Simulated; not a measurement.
# Charge state 0 of Cu_Al in AlN (P6_3mc), part 2 of 2

How does the lattice of AlN (P6_3mc) respond to Cu_Al at charge 0, and which states lie at the filling edge? The model is a cell of 72 host atoms with 1 Al taken out and 1 Cu put in.

Plane-wave PAW DFT, r2SCAN; relaxation and single points of a defect supercell.

So far: Starting point; Relaxing the atoms, r2SCAN.

### Step 2. Relaxing the atoms, r2SCAN (continued)

Level of this step: plane-wave PAW DFT, r2SCAN; relaxation of all atoms of a defect supercell; PAW set soft_1.

The steps of the relaxation:

| step | energy less that of the first step (eV) | largest force component (eV/Å) |
| --- | --- | --- |
| 1 | 0.0000 | 2.4117 |
| 2 | -1.4719 | 1.3655 |
| 3 | -2.0968 | 1.1750 |
| 4 | -2.3781 | 0.5110 |
| 5 | -2.4057 | 0.2648 |
| 6 | -2.4068 | 0.2481 |
| 7 | -2.4161 | 0.0068 |
| 8 | -2.4161 | 0.0084 |

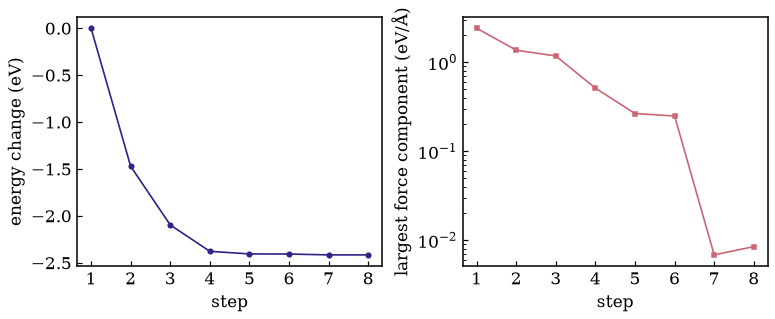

Energy and largest force along the relaxation.

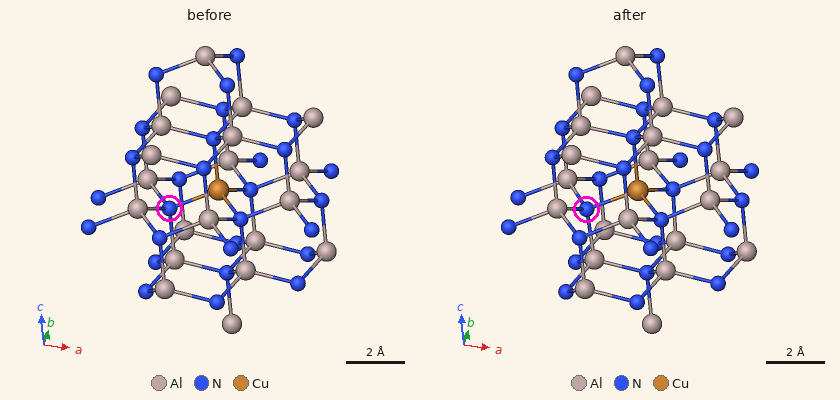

Before and after: the atoms that start within 5 Å of the centre. N11, which moves most, is ringed if it is among them.

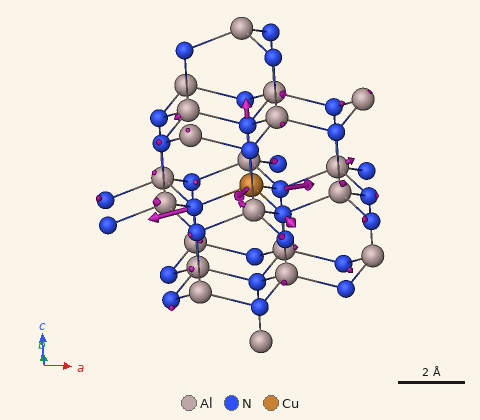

Displacements in the relaxation from the typed sites near the centre, exaggerated, the mean shift taken out; the longest in the cell stands for 0.11 Å.

The atoms that moved most (Å, from the sites as typed, ahead of the random displacement, the mean shift of all atoms taken out):

| atom | dx | dy | dz | length |
| --- | --- | --- | --- | --- |
| N11 | -0.074 | -0.076 | -0.014 | 0.107 |
| N43 | 0.028 | 0.100 | -0.012 | 0.105 |
| Cu34 | -0.055 | 0.032 | -0.041 | 0.076 |
| N40 | -0.002 | 0.002 | 0.053 | 0.053 |
| N35 | 0.038 | -0.022 | -0.016 | 0.047 |
| Al66 | 0.018 | 0.016 | 0.009 | 0.026 |
| Al2 | -0.005 | -0.023 | 0.008 | 0.025 |
| Al26 | -0.017 | -0.007 | 0.010 | 0.021 |

The largest force component ends at 0.0084 eV/Å, within the tolerance of 0.02 eV/Å. The energy fell by 2.42 eV, counted from the randomly displaced start.

Neighbours of Cu34 at the end:

| atom | distance (Å) |
| --- | --- |
| N43 | 1.947 |
| N11 | 1.949 |
| N35 | 1.983 |
| N40 | 1.995 |
| Al41 | 3.020 |
| Al9 | 3.021 |
| N36 | 3.039 |
| Al42 | 3.058 |
| Al10 | 3.058 |
| Al33 | 3.079 |
| Al13 | 3.087 |
| Al45 | 3.088 |

### Step 3. Single point

The relaxed structure is kept and the sampling changed to a 2×2×2 shifted mesh. This run also reports how far each state near the gap is spread, and the spin density at the nuclei.

The sampling is now a 2×2×2 shifted mesh.

File q0_M2.point/input.yaml:

```yaml
crystal:
  checkpoint: "../q0_M2.relax.run"
  host: checkpoint
basis:
  ecutwfc: 500
  xc_grid: 2
hamiltonian:
  xc: r2scan
  pseudopotentials: { kind: paw, paw: { folder: soft_1 } }
kpoints:
  mp_grid: { grid: [2, 2, 2], shift: [0.5, 0.5, 0.5] }
magnetization:
  spin_polarized: true
  initial_magnetization: 2
  spin_locking: { lock_magnetization: hard }
scf:
  occupations: { method: fermi_dirac, width: 0.01 }
  max_iter: 60
output:
  forces: true
  eigenvalues: true
  charged_corrections:
    epsilon: [4.49, 4.49, 4.72]
    static_epsilon: [8.15, 8.15, 9.65]
    defect_position: [0.444444, 0.555556, 0.499602]
  eigenstates: { localisation: true }
  populations: true
  efg: {}
  band_densities: [{ bands: [v1, v1] }, { bands: [c1, c1] }]
  write_density: true
  write_potential: true
  volumetric_format: npy
  elf: true
checkpoint:
  read: "../q0_M2.relax.run"
  write: "../q0_M2.point.run"
  compress: false
  write_wavefunctions: false
  write_every: 100000
```

Started as:

```
$ dft run input.yaml --threads 4 --pin off --max-ram 15073MiB --backend cpu --events-out ev --progress --plain --runs-dir out
```

Numbers of over 12 decimals in the logs are rounded to 6 here.

Output:

```text
[...]
crystal.checkpoint: the structure is that of <dir>, a `relax` run, at its step 8: its result, under r2scan at a charge of 0 e; 72 atoms read, 1 with a starting moment; crystal.structure_sha256 for this input is
[...]
Crystal: 72 atoms, lattice volume = 748.907 Å³
Basis set: ecut = 500 eV, 18913 PW (Γ), exchange–correlation on 144×144×150 points (8 copies of the dense FFT grid, shifted against one another)
Bands: 225, of which v1, the nominal top of the filled ones, is band 152 counted from 1 (151 counted from 0)
Symmetry: 1 space group operations
[...]
k-points: 4 of 8 (time reversal used)
[...]
Stability of the state it starts from, as read at its close in the collinear treatment: not read, because the mixer in use, unlike msr1, does not test its closes by its own steps (another_mixer); its run was given moments
Starting moments: Σ|m| = 2 μB on 1 of 72 sites; this step starts from the density that it was given
[...]
SCF iter   9: F=-39509.975295 eV  HF=-39509.975295 eV  |F-HF|=2.84e-8  |Δ(HF+E_count)|=   1.64e-7  Δρ=2.56e-6 (↑1.48e-6 ↓2.56e-6)  dr2=6.09e-8  dr2_τ=6.30e-10  dr2_m=5.41e-9  M=2.000 μB ∫|m|=2.170 μB  ethr=3.29e-11  ⟨swp⟩=6.6  Hψ=10099  notcnv=0
SCF 1 converged in 9 iterations: F = -39509.975295 eV  dr2 = 6.09e-8
[...]
this state was not tested for a lower state beside it, because the mixer in use, unlike msr1, does not test its closes by its own steps (another_mixer; see scf.mixing.algorithm and scf.lower_state_search)
SCF converged after 9 iterations
Magnetization: 2.0000 μB (153.0000 up, 151.0000 down)
Absolute magnetization: 2.1750 μB (∫|ρ↑−ρ↓|, with the PAW one-centre terms)
[...]
Per-site moments (μB) at R_I (Å): [(5.236092003024698e-6, 0.777271), (0.00021193, 0.761725), (0.000161605, 0.776058), [... 69 left out ...]
Free energy (F): -39509.975295 eV
[...]
Internal energy: -39509.975295 eV  (E = F + TS)
E sigma→0 (E₀):  -39509.975295 eV
Fermi energy:    7.935287 (↑ 10.002518, ↓ 7.935287) eV
[...]
--- Forces (eV/Å), atoms counted from 1 ---
  atom   1  Al     0.02164753    -0.01692980    -0.01943786
  atom   2  Al    -0.03557555    -0.00369081    -0.02218759
  [... 6 atoms left out ...]
  atom   9  Al     0.03184063    -0.01882048    -0.01850212
  [... 1 atom left out ...]
  atom  11  N      0.01887091     0.03682170    -0.00618810
  [... 1 atom left out ...]
  atom  13  Al     0.02100782    -0.02039452    -0.01712295
  [... 19 atoms left out ...]
  atom  33  Al     0.02283917    -0.01067411    -0.02867743
  atom  34  Cu    -0.01119091    -0.00765256    -0.01140846
  atom  35  N      0.04659433    -0.02082166     0.02203129
  [... 1 atom left out ...]
  atom  37  Al     0.03612792    -0.02306254    -0.01906394
  [... 2 atoms left out ...]
  atom  40  N     -0.03447395     0.01183275     0.03499739
  atom  41  Al     0.03261461    -0.01704728    -0.00818953
  [... 1 atom left out ...]
  atom  43  N     -0.01096359    -0.02652581    -0.02494301
  [... 29 atoms left out ...]
  max |Σ_I F_I| component: 8.81e-3 eV/Å
--- PAW observables at the nuclei: V_zz in 10²¹ V/m², potentials from the cell's mean, atoms counted from 1 ---
  [... 16 lines on atoms farther from the defect left out ...]
  atom   9  Al V_zz =    +0.452941   η = 0.3103   by run symmetry: allowed
            electrostatic potential = -1230.925405 V   contact ρ = 10108.197264 e/Å³   contact ρ_s (e/Å³): all electrons +0.019854, valence +0.017147
  [... 2 lines on atoms farther from the defect left out ...]
  atom  11  N  V_zz =    +2.272113   η = 0.5244   by run symmetry: allowed
[...]
atom  13  Al V_zz =    +0.785616   η = 0.2340   by run symmetry: allowed
[...]
atom  33  Al V_zz =    +0.690074   η = 0.4091   by run symmetry: allowed
[...]
atom  34  Cu V_zz =   +11.237026   η = 0.4076   by run symmetry: allowed
[...]
atom  35  N  V_zz =    +5.230242   η = 0.1583   by run symmetry: allowed
[...]
atom  37  Al V_zz =    +0.734951   η = 0.1525   by run symmetry: allowed
[...]
atom  40  N  V_zz =    +5.110506   η = 0.1203   by run symmetry: allowed
[...]
atom  41  Al V_zz =    +0.477807   η = 0.2960   by run symmetry: allowed
[...]
atom  43  N  V_zz =    +2.362330   η = 0.5096   by run symmetry: allowed
[...]
--- Band table (eV; the first three rows and the last of 8) ---
[...]
[... further k-points left out ...]
--- Löwdin populations: 72 sites ---
  site symbol       q [e]    m [muB]
     0     Al      1.8642    -0.0002
     1     Al      1.8774    -0.0041
  [... 6 atoms left out ...]
     8     Al      1.8883    -0.0019
  [... 1 atom left out ...]
    10      N      6.0885     0.1920
  [... 1 atom left out ...]
    12     Al      1.8805    -0.0070
  [... 19 atoms left out ...]
    32     Al      1.8844    -0.0046
    33     Cu     17.6889     0.6728
    34      N      5.9875     0.3864
  [... 1 atom left out ...]
    36     Al      1.8777    -0.0062
  [... 2 atoms left out ...]
    39      N      5.9870     0.3853
    40     Al      1.8883    -0.0020
  [... 1 atom left out ...]
    42      N      6.0853     0.1986
  [... 29 atoms left out ...]
  spilling = 0.008228 (of n_electrons = 304.000000)
--- Band densities, each state counted as filled ---
  window                                       electrons  max residual (eV)  cut levels
  bands: [v1, v1]                    1.000000 + 1.000000             2.9e-5           0
  bands: [c1, c1]                    1.000000 + 1.000000             2.4e-5           0
```

It took 2.3 min on 4 threads of Intel Xeon Platinum 8375C at 2.90GHz (Ice Lake), shared host; peak memory 4.8 GiB.

Under r2SCAN at a 2×2×2 shifted mesh the largest force component on this structure is 0.07 eV/Å.

From eigenstates.tsv, first k-point; energies on the run's zero. The participation number counts the atoms that a state is spread over, of 72; bands count from 0.

| spin | band | energy (eV) | occupation | participation | largest share on | share |
| --- | --- | --- | --- | --- | --- | --- |
| down | 145 | 6.541 | 1.00 | 29.5 | Cu34 | 0.10 |
| down | 146 | 6.564 | 1.00 | 43.1 | N71 | 0.04 |
| down | 147 | 6.602 | 1.00 | 36.7 | N36 | 0.06 |
| down | 148 | 6.694 | 1.00 | 37.8 | Cu34 | 0.06 |
| down | 149 | 6.765 | 1.00 | 40.7 | N11 | 0.05 |
| down | 150 | 7.449 | 1.00 | 5.2 | Cu34 | 0.35 |
| down | 151 | 8.162 | 0.00 | 4.3 | Cu34 | 0.40 |
| down | 152 | 8.274 | 0.00 | 4.4 | Cu34 | 0.40 |
| down | 153 | 12.992 | 0.00 | 67.4 | Al1 | 0.02 |
| down | 154 | 13.024 | 0.00 | 65.8 | Al38 | 0.03 |
| down | 155 | 13.147 | 0.00 | 69.1 | N63 | 0.02 |
| up | 147 | 6.528 | 1.00 | 44.0 | N52 | 0.04 |
| up | 148 | 6.642 | 1.00 | 40.8 | N48 | 0.04 |
| up | 149 | 6.710 | 1.00 | 39.7 | N51 | 0.04 |
| up | 150 | 6.951 | 1.00 | 10.6 | N35 | 0.20 |
| up | 151 | 7.125 | 1.00 | 8.4 | Cu34 | 0.21 |
| up | 152 | 7.153 | 1.00 | 7.1 | Cu34 | 0.27 |
| up | 153 | 12.983 | 0.00 | 67.6 | Al61 | 0.02 |
| up | 154 | 13.011 | 0.00 | 66.4 | Al38 | 0.03 |
| up | 155 | 13.112 | 0.00 | 69.1 | N64 | 0.02 |
| up | 156 | 13.250 | 0.00 | 63.2 | Al22 | 0.03 |
| up | 157 | 13.298 | 0.00 | 62.0 | Al57 | 0.03 |

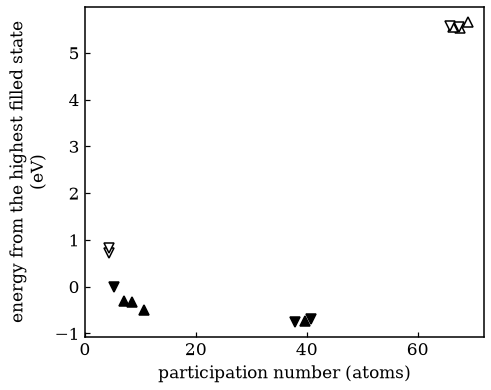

States next to the filling edge at the first k-point: energy against spread. Filled marks are occupied, open marks empty; triangles up and down are the spins.

Under r2SCAN at the first k-point of a 2×2×2 shifted mesh, the highest filled state is spin down, spread over 5 of 72 atoms, and the lowest empty one, 0.71 eV above it, is spin down, spread over 4 of 72 atoms.

Löwdin populations of the atoms near the centre, and their excess over far atoms of the same element, which can also hold differences between inequivalent host sites (the log counts sites from 0):

| atom | distance from the centre (Å) | electrons | excess |
| --- | --- | --- | --- |
| Cu34 | 0.07 | 17.689 | - |
| N35 | 1.93 | 5.988 | -0.080 |
| N40 | 1.96 | 5.987 | -0.081 |
| N11 | 1.98 | 6.089 | 0.021 |
| N43 | 1.99 | 6.085 | 0.018 |
| Al9 | 3.07 | 1.888 | 0.024 |
| Al13 | 3.07 | 1.881 | 0.016 |
| Al41 | 3.07 | 1.888 | 0.024 |

The largest moments in the atoms' spheres: Cu34 0.77, N40 0.25, N35 0.24, N43 0.13, N11 0.13, N27 0.02 μB.

Contact couplings A = (2/3) μ0 ge μB gN μN ρs / (2S h), for each element's most abundant magnetic isotope:

| atom | isotope | distance from the centre (Å) | contact spin density (e/Å³) | A (MHz) |
| --- | --- | --- | --- | --- |
| Cu34 | 63Cu | 0.07 | -1.62 | -142.3 |
| N40 | 14N | 1.96 | 0.622 | 14.9 |
| N35 | 14N | 1.93 | 0.614 | 14.7 |
| Al13 | 27Al | 3.07 | -0.0755 | -6.5 |
| Al45 | 27Al | 3.08 | -0.0753 | -6.5 |
| N43 | 14N | 1.99 | 0.244 | 5.8 |
| Al58 | 27Al | 3.11 | -0.0653 | -5.6 |
| N11 | 14N | 1.98 | 0.233 | 5.6 |
| Al26 | 27Al | 3.10 | -0.0638 | -5.5 |
| Al10 | 27Al | 3.11 | 0.0565 | 4.9 |

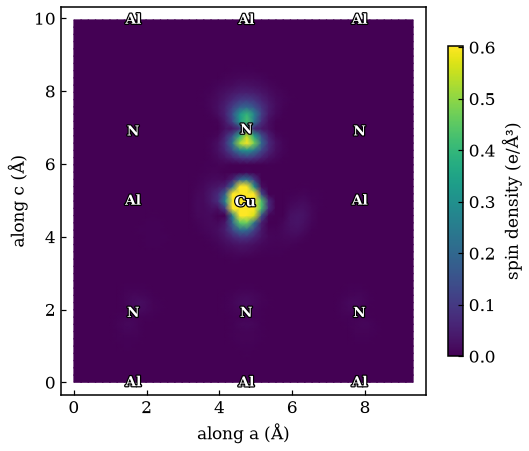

Spin density in the ac plane at fractional y = 0.556, through the centre, with atoms of Al and N and Cu within 0.45 Å of it.

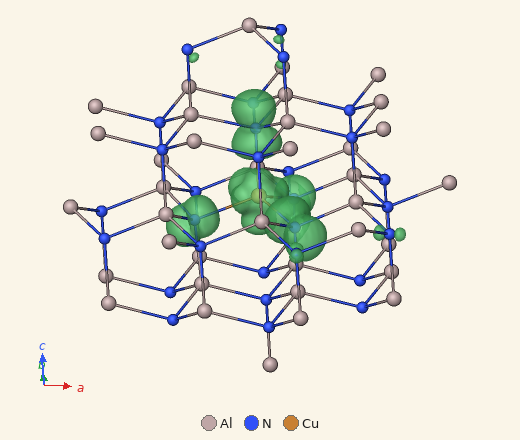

Surface of spin density = 0.037 e/Å³, which holds about 70 % of the integral of its size. Atoms within 5.5 Å of the centre are drawn.

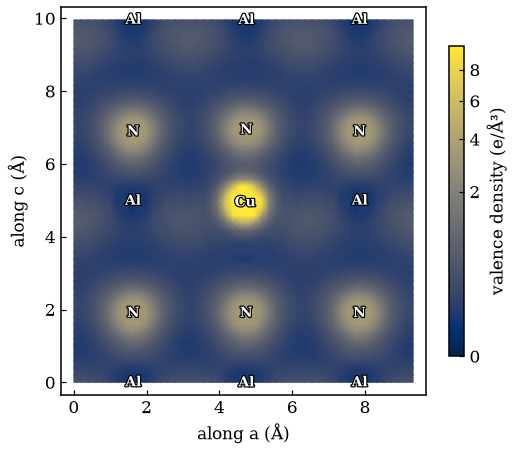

Valence density in the ac plane at fractional y = 0.556, through the centre, with atoms of Al and N and Cu within 0.45 Å of it. It is the smooth field of the valence electrons, not physical close to the nuclei. The colour scale is stretched toward low values.

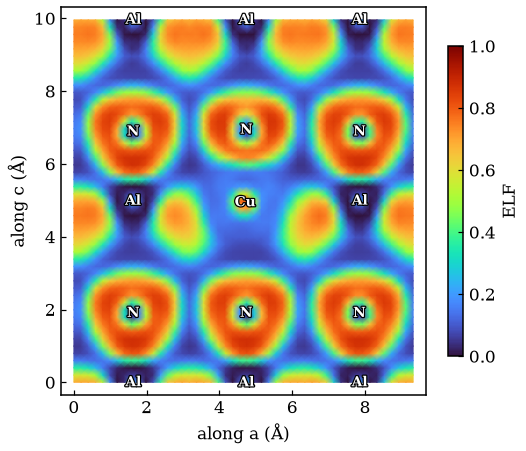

ELF in the ac plane at fractional y = 0.556, through the centre, with atoms of Al and N and Cu within 0.45 Å of it. It is the smooth field of the valence electrons, not physical close to the nuclei.

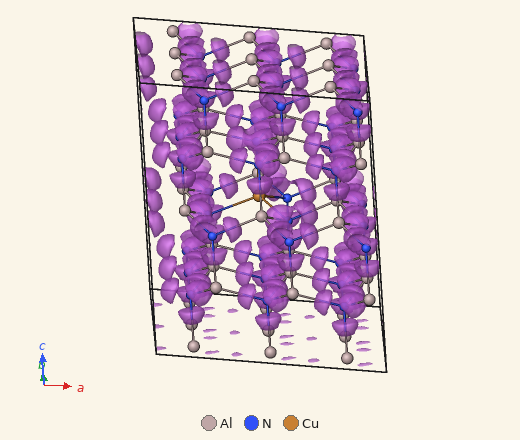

Surface of ELF = 0.83.

From the caveats of place-levels on the r2SCAN run of this state at a 2×2×2 shifted mesh, each cut to its opening words:

- charge 0 (2 μB): flagged: stability check not made

### Step 4. What came out

| Quantity | Value |
| --- | --- |
| charge | 0 |
| total moment | 2.00 μB, locked in the input |
| energy gained in the first finished relaxation of this state as set up | 2.42 eV, from the randomly displaced start |
| largest displacement from the ideal sites | 0.11 Å |
| neighbours of Cu34 | N 1.95, N 1.95, N 1.98, N 1.99, Al 3.02, Al 3.02, N 3.04, Al 3.06, Al 3.06, Al 3.08 Å |
| move of Cu34 off its site | 0.08 Å |
| highest filled state at the first k-point | spin down, spread over 5 of 72 atoms |
| lowest empty state at the first k-point | 0.71 eV above it, spin down, spread over 4 of 72 atoms |
| largest moment in an atom's sphere | 0.77 μB on Cu34 |
| largest contact hyperfine coupling | -142 MHz (63Cu, Cu34) |

What this shows: At charge 0 the cell relaxes by 2.42 eV from its start (a figure that depends in part on that start) in its first finished relaxation; after the last one (r2SCAN) atoms stand up to 0.11 Å from the ideal sites; at the first k-point the highest filled state is spread over 5 of 72 atoms and the lowest empty one lies 0.71 eV above it. place-levels (r2SCAN) holds charge 0 at 2 μB (lowest) and 0 μB (0.55 eV over the lowest), and puts (+1/0) at 0.39 eV and (0/−1) at 1.46 eV above the valence top, with a gap of 4.88 eV. The energy fell by 2.416 eV from the randomly displaced start; against the sites as typed, N11 ends farthest off, by 0.11 Å, once the mean shift is taken out. Keep in mind: r2SCAN makes the gap too small and tends to spread out bound carriers.

[Logs are printed without paths, hosts, clocks, repeated set-up lines and the standing remarks that a program may print on its own settings, such as how far it seeks lower states.]

[Hosts, paths, dates, database ids (printed as entryN), source tags and the programs' standing remarks are cut or masked in the printed files.]

[A defect's name tells the site on which it was built; relaxed atoms can leave that site.]

[For some hosts the program warned that the k-mesh of the response run may be too coarse for force constants and the static dielectric constant; such warnings are not shown here.]
